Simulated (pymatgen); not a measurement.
# Powder pattern of CaCu₃Ru₄O₁₂

CaCu₃Ru₄O₁₂, cubic, space group Im3̄ (No. 204); a = 7.428 Å. What is shown is a simulation from the crystal structure: X-rays of 0.3542 Å, from 2° to 17°, kinematic theory, a B factor of 0.6 Å². Lines under 0.5 % of the strongest are left out.

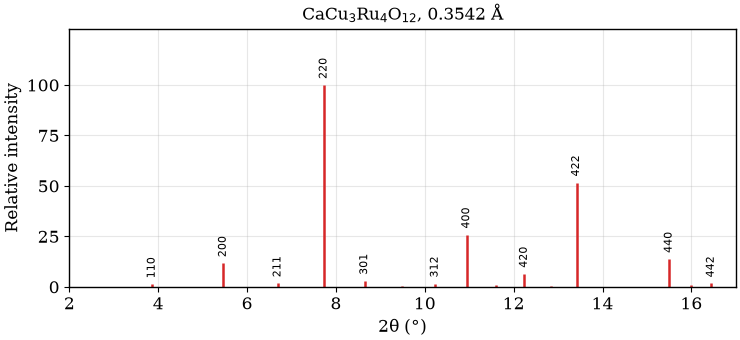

(220) dominates at 2θ = 7.73° (d = 2.626 Å). The next strongest, (422) at 13.41°, reaches 52 % of it. No line with an odd h + k + l appears, since the cell is body-centred. Three lines reach a fifth of the strongest: (220), (400) and (422).

The nine strongest lines:

```
2θ (°)  d (Å)  hkl  planes  relative intensity
  5.47  3.714  200       6                  12
  6.70  3.033  211      24                   2
  7.73  2.626  220      12                 100
  8.65  2.349  301      24                   3
 10.95  1.857  400       6                  26
 12.24  1.661  420      24                   6
 13.41  1.516  422      24                  52
 15.50  1.313  440      12                  14
 16.45  1.238  442      30                   2
```

The run (pymatgen, X-ray powder pattern, CaCu3Ru4O12) took 1.2 s on 1 thread of Arm Neoverse V2, shared host.
